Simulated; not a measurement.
# SiH4Cl3OF: geometry relaxation

System: SiH4Cl3OF.
Method: RKS PBE0-D4/def2-SVP.

The input holds or restrains some coordinates. Figures and captions count atoms from 1; the log counts them from 0 in places.

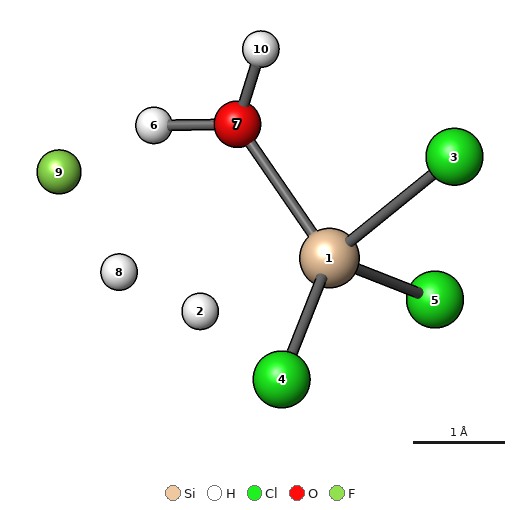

The input geometry (ball-and-stick view, seen at a tilt; atoms are numbered from 1 in the order of the input). Bond lengths as drawn: Cl–Si 2.03 to 2.10 Å, H–O 0.97 to 1.06 Å and O–Si 1.81 Å.

**Input file**
```yaml
crystal:
  periodic: [false, false, false]
  atoms:
    - {symbol: Si, position_ang: [-0.449200, -0.874000, -0.296700]}
    - {symbol: H, position_ang: [-0.605100, 0.114400, 1.239100]}
    - {symbol: Cl, position_ang: [0.057200, -1.631300, -2.187000]}
    - {symbol: Cl, position_ang: [0.263700, -2.390700, 0.853800]}
    - {symbol: Cl, position_ang: [-2.428700, -0.536600, -0.611500]}
    - {symbol: H, position_ang: [0.820000, 1.266800, 0.115000]}
    - {symbol: O, position_ang: [0.670800, 0.508800, -0.603800]}
    - {symbol: H, position_ang: [-0.174400, 1.015200, 1.608400]}
    - {symbol: F, position_ang: [0.659900, 1.956800, 1.301000]}
    - {symbol: H, position_ang: [1.185800, 0.570700, -1.418300]}
basis:
  gaussian: {orbitals: def2-SVP}
hamiltonian: {xc: pbe0, dispersion: d4}
relax: {f_tol: 0.04, max_steps: 150, escape_saddle: false, constraints: [{distance: [0, 6]}, {distance: [5, 8]}, {distance: [1, 7]}, {distance: [0, 1]}, {distance: [5, 6]}, {distance: [7, 8]}]}
```

Run as:
```bash
dft run in.yaml --threads 8 --pin off --events-out ev --progress --plain --max-ram 19148MiB
```

**Log**
```
Functional definition: PBE0
  name "PBE0"
  cite "Adamo & Barone, J. Chem. Phys. 110, 6158 (1999) doi:10.1063/1.478522"
  cite "Perdew, Burke & Ernzerhof, Phys. Rev. Lett. 77, 3865 (1996) doi:10.1103/PhysRevLett.77.3865"
  parent pbe
  parameter a = 0.25
  parameter kappa = 0.804
  parameter beta = 0.06672455060314922
  exchange = (1 - a)*pbe_x(kappa = kappa, mu = beta*pi^2/3) + a*exact_x
  correlation = pbe_c(beta = beta)
1194 factors; integrals over basis functions are off by at most 4.4e-4 eV
mean field evaluation 1: about -50235.3261 eV, gradient 4.6e1 eV
mean field evaluation 2: about -50230.8868 eV, gradient 6.9e1 eV
mean field evaluation 4: about -50239.0008 eV, gradient 3.1e0 eV
mean field evaluation 8: about -50239.0260 eV, gradient 4.1e-2 eV
mean field -50239.02600298 eV, -1846.2501523745 hartree, gradient 3.5e-5 eV, S^2 0.000000; 0 other end points of the search recorded, 0 dependent functions left out
the calculation of the forces begins
reference -50239.02602519 eV, -1846.2501531906 hartree; 43, 43 occupied and 77, 77 virtual orbitals, 1194 factors
relax step   1: F+E_penalty+E_count = -50239.31531305 eV  Δ(F+E_penalty+E_count) = +0.000e0 eV  max|allowed force component| = 6.667e-1 eV/Å  Δτ_max = 0.0000 Å  (26 SCF iters, accepted)
  distance Si 0 - O 6 held at 1.805781 Å   reaction = +5.0123e-1 eV/Å
  distance H 5 - F 8 held at 1.381422 Å   reaction = +9.1023e-1 eV/Å
  distance H 1 - H 7 held at 1.064578 Å   reaction = +9.3767e-1 eV/Å
  distance Si 0 - H 1 held at 1.833009 Å   reaction = +5.8206e-1 eV/Å
  distance H 5 - O 6 held at 1.055224 Å   reaction = +3.5168e-3 eV/Å
  distance H 7 - F 8 held at 1.295053 Å   reaction = +1.8994e0 eV/Å
these checks for a lower state are left out or cut short: starts, cluster_reference, orbital_swaps, neighbouring_geometries, increment
1194 factors; integrals over basis functions are off by at most 9.1e-4 eV
mean field evaluation 16: about -50238.9700 eV, gradient 7.4e0 eV
mean field -50239.11536806 eV, -1846.2534364808 hartree, gradient 1.6e-5 eV, S^2 0.000000; 0 other end points of the search recorded, 0 dependent functions left out
the calculation of the forces begins
reference -50239.11539006 eV, -1846.2534372893 hartree; 43, 43 occupied and 77, 77 virtual orbitals, 1194 factors
relax step   2: F+E_penalty+E_count = -50239.40532045 eV  Δ(F+E_penalty+E_count) = -9.001e-2 eV  max|allowed force component| = 3.078e-1 eV/Å  Δτ_max = 0.2185 Å  (30 SCF iters, accepted)
  distance Si 0 - O 6 held at 1.805781 Å   reaction = +3.5592e-1 eV/Å
  distance H 5 - F 8 held at 1.381422 Å   reaction = +1.1705e0 eV/Å
  distance H 1 - H 7 held at 1.064578 Å   reaction = +1.2876e0 eV/Å
  distance Si 0 - H 1 held at 1.833009 Å   reaction = +5.9115e-1 eV/Å
  distance H 5 - O 6 held at 1.055224 Å   reaction = -1.3576e-1 eV/Å
  distance H 7 - F 8 held at 1.295053 Å   reaction = +1.8038e0 eV/Å
these checks for a lower state are left out or cut short: starts, cluster_reference, orbital_swaps, neighbouring_geometries, increment
1194 factors; integrals over basis functions are off by at most 6.9e-4 eV
mean field -50239.13115153 eV, -1846.2540165126 hartree, gradient 1.1e-5 eV, S^2 0.000000; 0 other end points of the search recorded, 0 dependent functions left out
the calculation of the forces begins
reference -50239.13117362 eV, -1846.2540173243 hartree; 43, 43 occupied and 77, 77 virtual orbitals, 1194 factors
relax step   3: F+E_penalty+E_count = -50239.42097586 eV  Δ(F+E_penalty+E_count) = -1.566e-2 eV  max|allowed force component| = 1.507e-1 eV/Å  Δτ_max = 0.0561 Å  (30 SCF iters, accepted)
  distance Si 0 - O 6 held at 1.805781 Å   reaction = +3.2164e-1 eV/Å
  distance H 5 - F 8 held at 1.381422 Å   reaction = +1.0971e0 eV/Å
  distance H 1 - H 7 held at 1.064578 Å   reaction = +1.1663e0 eV/Å
  distance Si 0 - H 1 held at 1.833009 Å   reaction = +6.1538e-1 eV/Å
  distance H 5 - O 6 held at 1.055224 Å   reaction = -1.3928e-1 eV/Å
  distance H 7 - F 8 held at 1.295053 Å   reaction = +1.8444e0 eV/Å
these checks for a lower state are left out or cut short: starts, cluster_reference, orbital_swaps, neighbouring_geometries, increment
1194 factors; integrals over basis functions are off by at most 6.7e-4 eV
mean field evaluation 32: about -50239.1339 eV, gradient 1.0e-1 eV
mean field -50239.13393332 eV, -1846.2541187416 hartree, gradient 1.1e-5 eV, S^2 0.000000; 0 other end points of the search recorded, 0 dependent functions left out
the calculation of the forces begins
reference -50239.13395542 eV, -1846.2541195537 hartree; 43, 43 occupied and 77, 77 virtual orbitals, 1194 factors
relax step   4: F+E_penalty+E_count = -50239.42378259 eV  Δ(F+E_penalty+E_count) = -2.807e-3 eV  max|allowed force component| = 1.033e-1 eV/Å  Δτ_max = 0.0153 Å  (30 SCF iters, accepted)
  distance Si 0 - O 6 held at 1.805781 Å   reaction = +3.2654e-1 eV/Å
  distance H 5 - F 8 held at 1.381422 Å   reaction = +1.0795e0 eV/Å
  distance H 1 - H 7 held at 1.064578 Å   reaction = +1.1833e0 eV/Å
  distance Si 0 - H 1 held at 1.833009 Å   reaction = +6.5904e-1 eV/Å
  distance H 5 - O 6 held at 1.055224 Å   reaction = -2.0432e-1 eV/Å
  distance H 7 - F 8 held at 1.295053 Å   reaction = +1.8396e0 eV/Å
these checks for a lower state are left out or cut short: starts, cluster_reference, orbital_swaps, neighbouring_geometries, increment
1194 factors; integrals over basis functions are off by at most 6.4e-4 eV
mean field -50239.13587841 eV, -1846.2541902221 hartree, gradient 1.2e-5 eV, S^2 0.000000; 0 other end points of the search recorded, 0 dependent functions left out
the calculation of the forces begins
reference -50239.13590053 eV, -1846.2541910350 hartree; 43, 43 occupied and 77, 77 virtual orbitals, 1194 factors
relax step   5: F+E_penalty+E_count = -50239.42587274 eV  Δ(F+E_penalty+E_count) = -2.090e-3 eV  max|allowed force component| = 3.449e-2 eV/Å  Δτ_max = 0.0279 Å  (30 SCF iters, accepted)
```

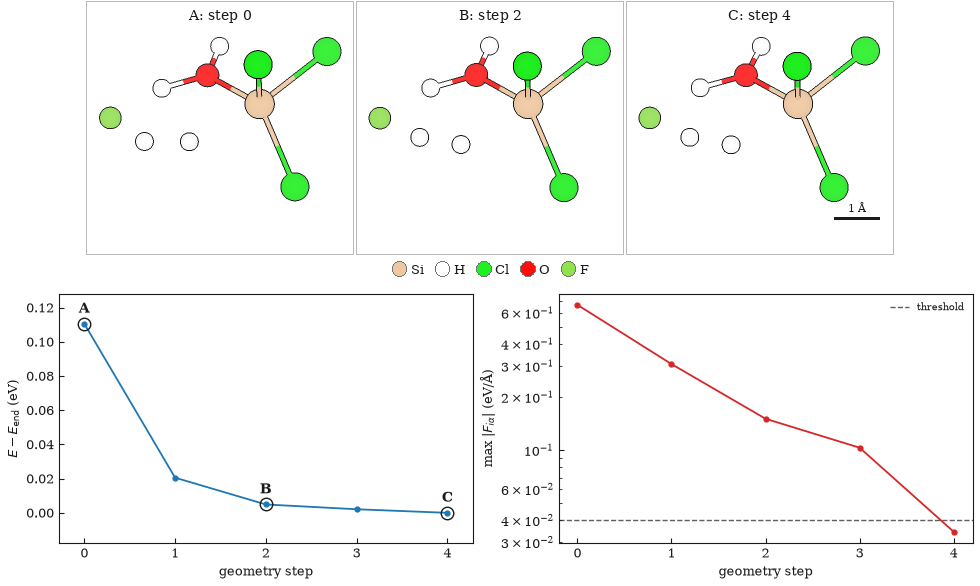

Frames of the restrained relaxation (ball-and-stick view, seen at a tilt) above the curves, on which the letters mark them (the first geometry is step 0 here and step 1 in the log).

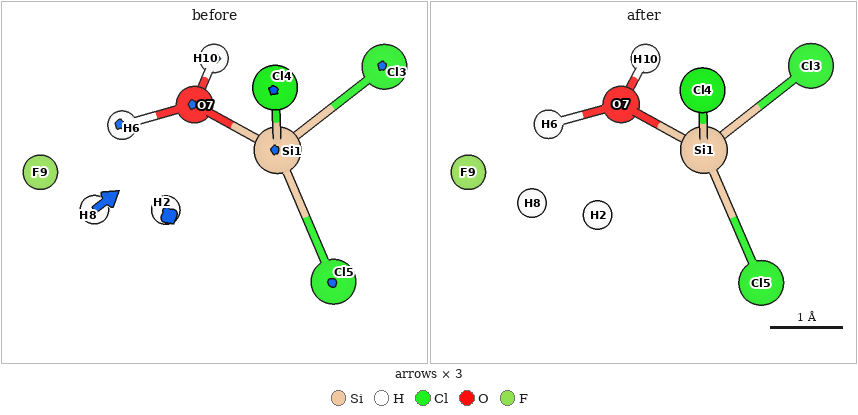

Before (left) and after (right) the restrained relaxation, at one scale (ball-and-stick view, seen at a tilt). The blue arrows give the displacements, magnified 3 times. H8 moves most after the best rigid fit: 0.16 Å. Largest moves by element: H 0.16 Å, Cl 0.05 Å, Si 0.04 Å, O 0.04 Å, F 0.02 Å. Distances before and after: Si1–Cl4 2.033 → 2.049 Å, Si1–Cl3 2.098 → 2.106 Å. Among the angles that change: Si1–O7–H10 121.6° → 117.3°, H6–O7–H10 116.9° → 120.8°, Cl4–Si1–Cl5 123.6° → 120.6°. The energy falls by 0.111 eV in 4 geometry steps. The largest force component left free by the constraints goes from 0.67 to 0.034 eV/Å. (Atoms are counted from 1 in the order of the input.)

```
  distance Si 0 - O 6 held at 1.805781 Å   reaction = +3.3316e-1 eV/Å
  distance H 5 - F 8 held at 1.381422 Å   reaction = +1.0439e0 eV/Å
  distance H 1 - H 7 held at 1.064578 Å   reaction = +1.2106e0 eV/Å
  distance Si 0 - H 1 held at 1.833009 Å   reaction = +7.1494e-1 eV/Å
  distance H 5 - O 6 held at 1.055224 Å   reaction = -3.0312e-1 eV/Å
  distance H 7 - F 8 held at 1.295053 Å   reaction = +1.8449e0 eV/Å
1194 factors; integrals over basis functions are off by at most 6.4e-4 eV
mean field -50239.13587841 eV, -1846.2541902221 hartree, gradient 1.2e-5 eV, S^2 0.000000; 1 other end points of the search recorded, 0 dependent functions left out
the calculation of the forces begins
reference -50239.13590053 eV, -1846.2541910350 hartree; 43, 43 occupied and 77, 77 virtual orbitals, 1194 factors
Total energy: -50239.42589486 eV, -1846.2648481303 hartree
Atom 0 at    -0.430198    -0.838361    -0.287464 Å, force     0.114250     0.629286     0.571955 eV/Å
Atom 1 at    -0.687808     0.054674     1.292424 Å, force     0.724946     0.680842    -0.401815 eV/Å
Atom 2 at     0.084349    -1.599446    -2.182778 Å, force     0.003457    -0.025111    -0.034488 eV/Å
Atom 3 at     0.238399    -2.376800     0.889841 Å, force     0.001013    -0.005688    -0.005904 eV/Å
Atom 4 at    -2.437674    -0.541330    -0.573823 Å, force    -0.000755    -0.006788    -0.006925 eV/Å
Atom 5 at     0.846606     1.304323     0.116097 Å, force    -0.122918     0.693482     1.140340 eV/Å
Atom 6 at     0.687348     0.545323    -0.599483 Å, force    -0.235836    -0.460662    -0.165425 eV/Å
Atom 7 at    -0.135364     0.948224     1.464762 Å, force     0.517851     0.430870    -0.403969 eV/Å
Atom 8 at     0.664268     1.956600     1.320097 Å, force    -0.992932    -1.917763    -0.688604 eV/Å
Atom 9 at     1.170074     0.546892    -1.439673 Å, force    -0.009075    -0.018469    -0.005164 eV/Å
Dipole moment:     0.273275     0.096432    -0.378527 e Å
```

**Trajectory as extended XYZ (Å, eV, eV/Å), 5 frames, from step=1 to step=5**
```
10
Properties=species:S:1:pos:R:3:forces:R:3 step=1 energy=-50239.31531
Si   -0.4492   -0.8740   -0.2967    0.5154   0.9853   0.3058
H    -0.6051    0.1144    1.2391    0.1189   0.2081   0.0435
Cl    0.0572   -1.6313   -2.1870    0.0411  -0.1048  -0.1991
Cl    0.2637   -2.3907    0.8538   -0.0080  -0.2030   0.2885
Cl   -2.4287   -0.5366   -0.6115   -0.3356   0.0231   0.1125
H     0.8200    1.2668    0.1150   -0.2654   0.5010   1.1199
O     0.6708    0.5088   -0.6038   -0.0750  -0.0628   0.0622
H    -0.1744    1.0152    1.6084    1.0894   0.4085  -1.4428
F     0.6599    1.9568    1.3010   -1.0517  -1.5605  -0.0909
H     1.1858    0.5707   -1.4183   -0.0290  -0.1950  -0.1995
10
Properties=species:S:1:pos:R:3:forces:R:3 step=2 energy=-50239.40532
Si   -0.4316   -0.8429   -0.2891    0.1930   0.5299   0.3226
H    -0.6917    0.0403    1.2959    0.8470   0.7919  -0.5074
Cl    0.0750   -1.6196   -2.2002   -0.0907   0.1129   0.3078
Cl    0.2341   -2.3684    0.9061    0.0180  -0.0449  -0.0755
Cl   -2.4393   -0.5267   -0.5490    0.0059  -0.0420  -0.0878
H     0.8316    1.2911    0.1247   -0.0659   0.7515   1.0843
O     0.6895    0.5380   -0.6006   -0.2274  -0.3245  -0.0001
H    -0.1227    0.9325    1.4129    0.3002   0.4122  -0.0218
F     0.6562    1.9628    1.3190   -0.9581  -2.0251  -0.8549
H     1.1989    0.5930   -1.4196   -0.0219  -0.1619  -0.1672
10
Properties=species:S:1:pos:R:3:forces:R:3 step=3 energy=-50239.42098
Si   -0.4329   -0.8427   -0.2866    0.1683   0.5554   0.3915
H    -0.6806    0.0538    1.2929    0.7084   0.6698  -0.4165
Cl    0.0687   -1.6170   -2.1847   -0.0055   0.0223   0.0439
Cl    0.2402   -2.3812    0.8875   -0.0049  -0.0013   0.0192
Cl   -2.4385   -0.5369   -0.5734   -0.0121   0.0034   0.0154
H     0.8360    1.2923    0.1182   -0.1177   0.6879   1.1012
O     0.6893    0.5362   -0.6031   -0.1998  -0.2813   0.0058
H    -0.1357    0.9522    1.4638    0.5342   0.4470  -0.4067
F     0.6605    1.9625    1.3133   -1.0155  -1.9525  -0.6606
H     1.1929    0.5810   -1.4279   -0.0555  -0.1507  -0.0931
10
Properties=species:S:1:pos:R:3:forces:R:3 step=4 energy=-50239.42378
Si   -0.4322   -0.8426   -0.2880    0.1493   0.5963   0.4751
H    -0.6818    0.0546    1.2908    0.7086   0.6722  -0.4016
Cl    0.0735   -1.6123   -2.1845    0.0027   0.0126   0.0150
Cl    0.2395   -2.3803    0.8878   -0.0033  -0.0053   0.0115
Cl   -2.4382   -0.5389   -0.5741   -0.0112  -0.0013   0.0070
H     0.8407    1.2979    0.1179   -0.1338   0.6807   1.1271
O     0.6877    0.5393   -0.5994   -0.2082  -0.3522  -0.0720
H    -0.1347    0.9515    1.4632    0.5226   0.4383  -0.3995
F     0.6622    1.9616    1.3162   -1.0033  -1.9381  -0.6739
H     1.1833    0.5694   -1.4298   -0.0234  -0.1033  -0.0887
10
Properties=species:S:1:pos:R:3:forces:R:3 step=5 energy=-50239.42587
Si   -0.4302   -0.8384   -0.2875    0.1143   0.6293   0.5720
H    -0.6878    0.0547    1.2924    0.7249   0.6808  -0.4018
Cl    0.0843   -1.5994   -2.1828    0.0035  -0.0251  -0.0345
Cl    0.2384   -2.3768    0.8898    0.0010  -0.0057  -0.0059
Cl   -2.4377   -0.5413   -0.5738   -0.0008  -0.0068  -0.0069
H     0.8466    1.3043    0.1161   -0.1229   0.6935   1.1403
O     0.6873    0.5453   -0.5995   -0.2358  -0.4607  -0.1654
H    -0.1354    0.9482    1.4648    0.5179   0.4309  -0.4040
F     0.6643    1.9566    1.3201   -0.9929  -1.9178  -0.6886
H     1.1701    0.5469   -1.4397   -0.0091  -0.0185  -0.0052
```

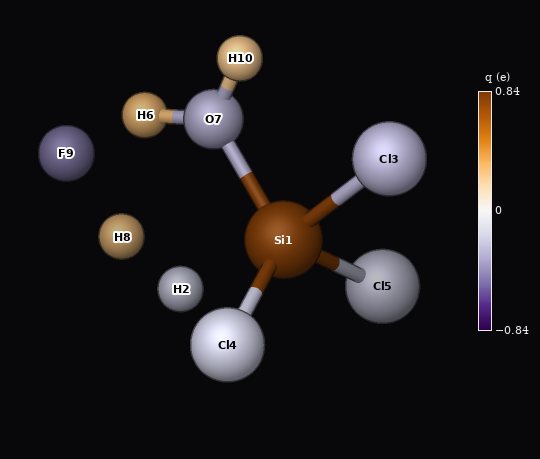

Mulliken charges, as the colour of each atom (ball-and-stick view, seen at a tilt; atoms are numbered from 1 in the order of the input). By element: Si +0.80, H −0.19 to +0.29, Cl −0.29 to −0.19, O −0.30 and F −0.44 e.

**Results in brief**

| quantity | value |
| --- | --- |
| outcome | converged under the restraints of the input |
| total energy | −50239.4259 eV |
| mean-field energy | −50239.1359 eV |
| dispersion energy | −0.2900 eV |
| SCF solution under orbital rotations | stable |
| largest force (length of the vector) at the end, held atoms and coordinates included | 2.267 eV/Å |
| dipole moment | 2.29 D |
| hardware | 8 threads of Arm Neoverse V1, 23 GiB of memory available, shared host |
| wall time | 8 s (CPU time 53 s) |
| peak memory | 0.33 GiB |
